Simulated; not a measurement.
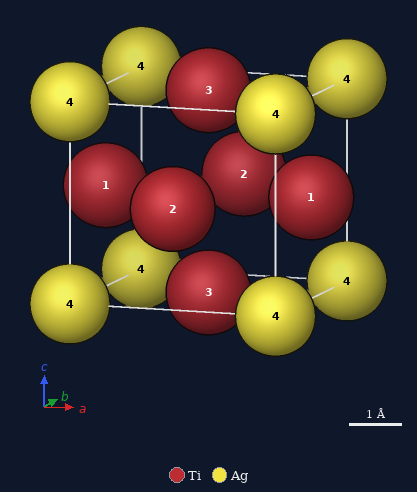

Fig. 1: The structure (spheres-only view of the cell of the calculation, seen slightly off an axis; atoms are numbered from 1 in the order of the input). An atom can appear more than once, as a periodic image.

## Single-point calculation, with input and output: Ti3Ag

System: Ti3Ag (P4/mmm, 4 atoms in the cell).
Method: DFT r2SCAN, scalar-relativistic, plane waves, PAW, no spin polarisation.

The structure derives from an entry of the Crystallography Open Database. Figures and captions count atoms from 1; the log counts them from 0 in places.

## Log
```
Engine: dft, aarch64-unknown-linux-gnu
Pseudopotentials: kind: paw
Pseudopotential: Ti, paw, valence charge 12, recommended cutoff 500 eV (meta_gga), Ti.paw
Pseudopotential: Ag, paw, valence charge 19, recommended cutoff 500 eV (meta_gga), Ag.paw
Functional definition: r2SCAN
  parameter k0 = 0.174
  parameter k1 = 0.065
  parameter a1 = 4.9479
  exchange = r2scan_x(k0 = k0, k1 = k1, a1 = a1)
  correlation = r2scan_c
Crystal: 4 atoms, lattice volume = 69.247 Å³
Basis set: ecut = 500 eV, 1767 PW (Γ), exchange–correlation on 128×128×120 points (64 copies of the dense FFT grid, shifted against one another)
Bands: 33, of which v1, the nominal top of the filled ones, is band 28 counted from 1 (27 counted from 0)
Symmetry: 16 space group operations
Space group: P4/mmm (ITA 123), of the structure as read, at distance tolerance 4.1e-5 Å
k-points: 75 of 512
Non-local potential: Ti, projectors of the file, l = 0: 3, l = 1: 2, l = 2: 3, l = 3: 1
Non-local potential: Ag, projectors of the file, l = 0: 3, l = 1: 2, l = 2: 2, l = 3: 1
PAW form: soft (Blöchl's): semilocal exchange-correlation on the pseudo side does not see the compensation charge
PAW frozen core: Ti, regenerated for the run's functional (the file was generated under x = pbe(κ = 0.804, μ = 0.2195149727645171), c = pbe(β = 0.06672455060314922))
PAW frozen core: Ag, regenerated for the run's functional (the file was generated under x = pbe(κ = 0.804, μ = 0.2195149727645171), c = pbe(β = 0.06672455060314922))
PAW one-centre angular grid: Ti, 590 points (default); XC on 160 Gauss nodes
PAW one-centre angular grid: Ag, 590 points (default); XC on 160 Gauss nodes
Initial density: superposition of atomic densities (neutral atoms: chi_scale 0, normalization atom), corrected by the library's trained network
Initial wavefunctions: pseudopotential atomic-orbital guess
Functional: x = r2scan, c = r2scan; τ floored in thin density (d = 2e-4 eV/Å³)
SCF iter   1: F=—  HF=-15116.524190 eV  |F-HF|=—  |Δ(HF+E_count)|=         —  Δρ=1.75e-2  dr2=2.73e-1  dr2_τ=2.75e-2  ethr=1.77e-3  ⟨swp⟩=3.4  Hψ=7544  notcnv=0
preconditioner: auto → Kerker (q_TF=auto, 2.626 Å⁻¹)  [metal: Δε(μ)=0.017 eV  Ē_g=4.652 eV  σ=0.050 eV  W_gap=0.19  n_scr=18 (ndim 8)  ℏωp=21.4 eV  f_vac=0.000  D(μ)=6.84/eV (n_scr^D=80)]
SCF iter   2: F=—  HF=-15116.553325 eV  |F-HF|=—  |Δ(HF+E_count)|=   2.91e-2  Δρ=6.45e-3  dr2=2.84e-2  dr2_τ=3.38e-3  ethr=4.96e-4  ⟨swp⟩=3.6  Hψ=5347  notcnv=0  defer=61
SCF iter   3: F=—  HF=-15116.554787 eV  |F-HF|=—  |Δ(HF+E_count)|=   1.46e-3  Δρ=5.23e-3  dr2=3.23e-2  dr2_τ=1.60e-3  ethr=5.16e-5  ⟨swp⟩=2.2  Hψ=3309  notcnv=0  defer=61
SCF iter   4: F=—  HF=-15116.554070 eV  |F-HF|=—  |Δ(HF+E_count)|=   7.16e-4  Δρ=3.32e-3  dr2=9.65e-3  dr2_τ=6.04e-4  ethr=5.16e-5  ⟨swp⟩=2.2  Hψ=3164  notcnv=0  defer=61
SCF iter   5: F=—  HF=-15116.554462 eV  |F-HF|=—  |Δ(HF+E_count)|=   3.92e-4  Δρ=1.46e-3  dr2=1.37e-3  dr2_τ=5.67e-5  ethr=1.75e-5  ⟨swp⟩=2.0  Hψ=2842  notcnv=0  defer=61
SCF iter   6: F=—  HF=-15116.554650 eV  |F-HF|=—  |Δ(HF+E_count)|=   1.88e-4  Δρ=3.68e-4  dr2=9.13e-5  dr2_τ=2.37e-6  ethr=2.48e-6  ⟨swp⟩=2.4  Hψ=3443  notcnv=0  defer=61
SCF iter   7: F=—  HF=-15116.554679 eV  |F-HF|=—  |Δ(HF+E_count)|=   2.90e-5  Δρ=6.37e-5  dr2=3.20e-6  dr2_τ=9.15e-8  ethr=1.66e-7  ⟨swp⟩=2.2  Hψ=3287  notcnv=0  defer=61
SCF iter   8: F=—  HF=-15116.554680 eV  |F-HF|=—  |Δ(HF+E_count)|=   1.10e-6  Δρ=1.68e-5  dr2=2.46e-7  dr2_τ=5.59e-9  ethr=5.83e-9  ⟨swp⟩=2.0  Hψ=3049  notcnv=0  defer=61
SCF iter   9: F=-15116.554680 eV  HF=-15116.554680 eV  |F-HF|=5.71e-9  |Δ(HF+E_count)|=   7.94e-8  Δρ=3.56e-6  dr2=1.16e-8  dr2_τ=2.76e-10  ethr=1.82e-10  ⟨swp⟩=7.3  Hψ=9026  notcnv=0
SCF 1 converged in 9 iterations: F = -15116.554680 eV  dr2 = 1.16e-8
  greatest PAW one-centre occupation: 1.001 electrons in one spin orbital (limit 2), on the Ti atom at site 1 (counted from 0), in its partial waves of l = 1
```

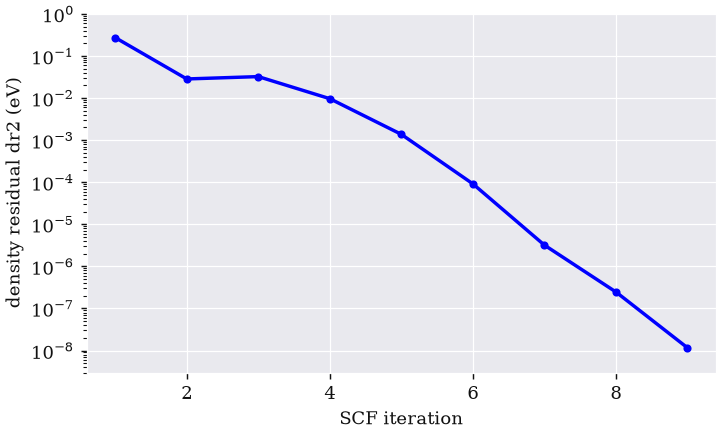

Fig. 2: Convergence of the self-consistent field: density residual dr2 against the SCF iteration. The residual falls almost steadily, with no more than small rises.

```
SCF converged after 9 iterations
Free energy (F): -15116.554680 eV
Harris-Foulkes:  -15116.554680 eV  (|F-HF|=5.71e-9)
Internal energy: -15116.544487 eV  (E = F + TS)
E sigma→0 (E₀):  -15116.549583 eV
Entropy (-TS):   -0.010193 eV (-2.548 meV/atom)
Fermi energy:    14.272218 eV
--- Per-component energies (eV) ---
  E_band       = -799.290972
  E_kinetic    = 1341.433870
  E_local      = -4909.552486  (includes V_loc(G=0)·N_el)
  E_nonlocal   = 99.781865
  E_hartree    = 2122.689540
  E_xc         = -457.536390
  E_vxc        = -663.129317  (∫ρ·V_xc dr)
  E_paw        = -7088.106783  (= ΣΔE_a)
  E_vpaw       = -960.400079  (= ΣTr[D̂ρ^β])
  E_aug_tail   = 0.000311  (compensation charges beyond the density's cutoff)
  E_vtau       = 47.197476  (kinetic-family band-sum trace: ∫τ·v_τ [+ j·A + Jᵃ·Aᵃ] dr)
  E_ewald      = -6223.984733
  E_core_change = -1.269682  (= ΣΔE_core)
  E_smearing   = -0.010193  (= −TS)
  E_closure    = 0.000000  (closes the sum)
  Σ components = -15116.554680   (vs F -15116.554680, Δ=0.00e0)
--- Forces (eV/Å), atoms counted from 1 ---
  atom   1  Ti     0.00000000     0.00000000     0.00000000
  atom   2  Ti     0.00000000     0.00000000     0.00000000
  atom   3  Ti     0.00000000     0.00000000     0.00000000
  atom   4  Ag     0.00000000    -0.00000000     0.00000000
  max |Σ_I F_I| component: 9.58e-29 eV/Å
--- Stress (GPa, compression-positive) ---
       -3.307728       0.000000       0.000000
        0.000000      -3.307728       0.000000
        0.000000       0.000000      -0.572676
  P = ⅓ Tr σ = -2.3960 GPa (-23.960 kbar)
--- Band table (eV; the first three rows and the last of 75) ---
  k-point 0: bands = ["-80.9416", "-44.9414", "-44.8518", "-44.7208", "-43.4881", "-43.4879", "-43.4879", "-20.2919", "-20.2919", "-20.2667", "-20.0767", "-20.0311", "-20.0311", "-19.8039", "-19.8039", "-19.7172", "7.1982", "8.4364", "8.4814", "8.8594", "8.8594", "8.8672", "11.3681", "13.7214", "13.7214", "13.7614", "14.1177", "14.4101", "16.3050", "16.3050", "16.5929", "16.5929", "16.6638"]
  k-point 1: bands = ["-80.9416", "-44.9388", "-44.8517", "-44.7237", "-43.4879", "-43.4878", "-43.4878", "-20.2816", "-20.2816", "-20.2554", "-20.0791", "-20.0295", "-20.0295", "-19.8164", "-19.8164", "-19.7346", "7.3851", "8.5161", "8.5261", "8.8836", "8.8836", "8.8889", "11.4644", "13.7301", "13.7301", "13.7538", "14.1796", "14.2158", "15.6475", "15.6475", "16.6009", "16.9702", "16.9725"]
  k-point 2: bands = ["-80.9415", "-44.9321", "-44.8515", "-44.7311", "-43.4878", "-43.4878", "-43.4873", "-20.2548", "-20.2548", "-20.2245", "-20.0849", "-20.0238", "-20.0238", "-19.8504", "-19.8504", "-19.7803", "7.9043", "8.6347", "8.7490", "8.9424", "8.9449", "8.9449", "11.6680", "13.4401", "13.7037", "13.7037", "13.7341", "14.5014", "15.0975", "15.0975", "16.2536", "16.4519", "16.7621"]
  k-point 74: bands = ["-80.9415", "-44.8844", "-44.8844", "-44.7417", "-43.4897", "-43.4884", "-43.4884", "-20.3750", "-20.2884", "-20.2884", "-20.2875", "-19.9542", "-19.8462", "-19.8405", "-19.8405", "-19.6668", "8.5653", "8.5653", "8.6072", "9.2968", "9.4282", "10.5216", "13.0699", "13.0699", "13.3397", "14.2523", "14.2843", "14.2843", "14.8175", "14.8535", "15.2396", "15.2396", "16.6871"]
```

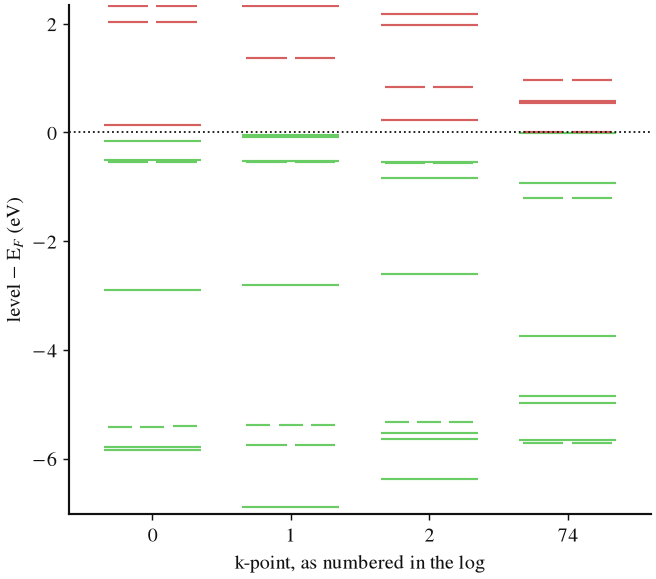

Fig. 3: Kohn–Sham levels near the Fermi level (dotted) at the few k-points that the log prints; levels within 0.02 eV of each other stand side by side. The system is metallic on the full mesh.

This output came from the following input.

## Input file
```yaml
crystal:
  lattice:
    - [4.1869994447, 0.0, 0.0]
    - [0.0, 4.1869994447, 0.0]
    - [0.0, 0.0, 3.9499994762]
  atoms:
    - { symbol: Ti, position: [0.0, 0.5, 0.5] }
    - { symbol: Ti, position: [0.5, 0.0, 0.5] }
    - { symbol: Ti, position: [0.5, 0.5, 0.0] }
    - { symbol: Ag, position: [0.0, 0.0, 0.0] }
basis:
  ecutwfc: 500
  ecutrho_ratio: 4
kpoints:
  mp_grid: { grid: [8, 8, 8] }
hamiltonian:
  xc: r2scan
scf:
  occupations: { method: gaussian, width: 0.05 }
output:
  forces: true
  stress: true
  eigenvalues: true
```

Command:
```bash
dft run input.yaml --threads 4 --pin off --max-ram 9216MiB --backend cpu --events-out ev --progress --plain --runs-dir out
```

## Summary

```tsv
quantity	value
outcome	converged
space group (tolerance 0.01 Å)	P4/mmm (123)
electrons treated	55
free energy	−15116.5547 eV
Fermi energy	14.272 eV
gap on the k-point mesh	none (metallic)
pressure	−2.40 GPa
largest force (length of the vector)	under 0.001 eV/Å
hardware	4 threads of Arm Neoverse V1, 24 GiB of memory available, shared host
wall time	7.5 s (CPU time 28 s)
peak memory	0.6 GiB
```
